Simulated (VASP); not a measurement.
# Electronic density of states of LiNbO₃

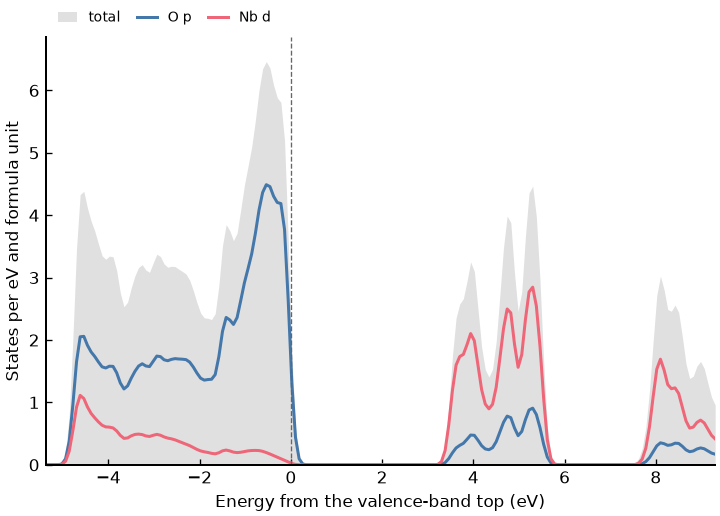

LiNbO₃ in the trigonal space group R3c; a = 5.064 Å and c = 13.675 Å. An LDA calculation by VASP (8 × 8 × 8 k-points). The curves are smoothed (Gaussian, σ = 0.1 eV). Projections count the spheres around the atoms, so they don't add up to the total; percentages are shares of the projected part. Zero is the top of the valence band.

At the top of the valence band, within 1 eV of its edge, the states are almost purely O p (93 %). A gap of 3.5 eV follows; the lowest empty states (up to 1.5 eV above the edge) are mostly Nb d (78 %) with O p (20 %). The upper valence band spans 4.8 eV and holds 18 electrons per formula unit. The highest peak of filled states in the plot, at about −0.5 eV, is nearly all O p (93 %).

LDA as a rule gives too small a gap. The cell's volume is 5 % below the measured one.

Run time: 1.8 min on 8 MPI ranks of Intel Xeon Platinum 8259CL at 2.50GHz (Skylake/Cascade Lake), shared host (VASP, SCF and DOS, LDA, LiNbO3, 10 atoms, k-mesh 8×8×8, cutoff 650 eV).
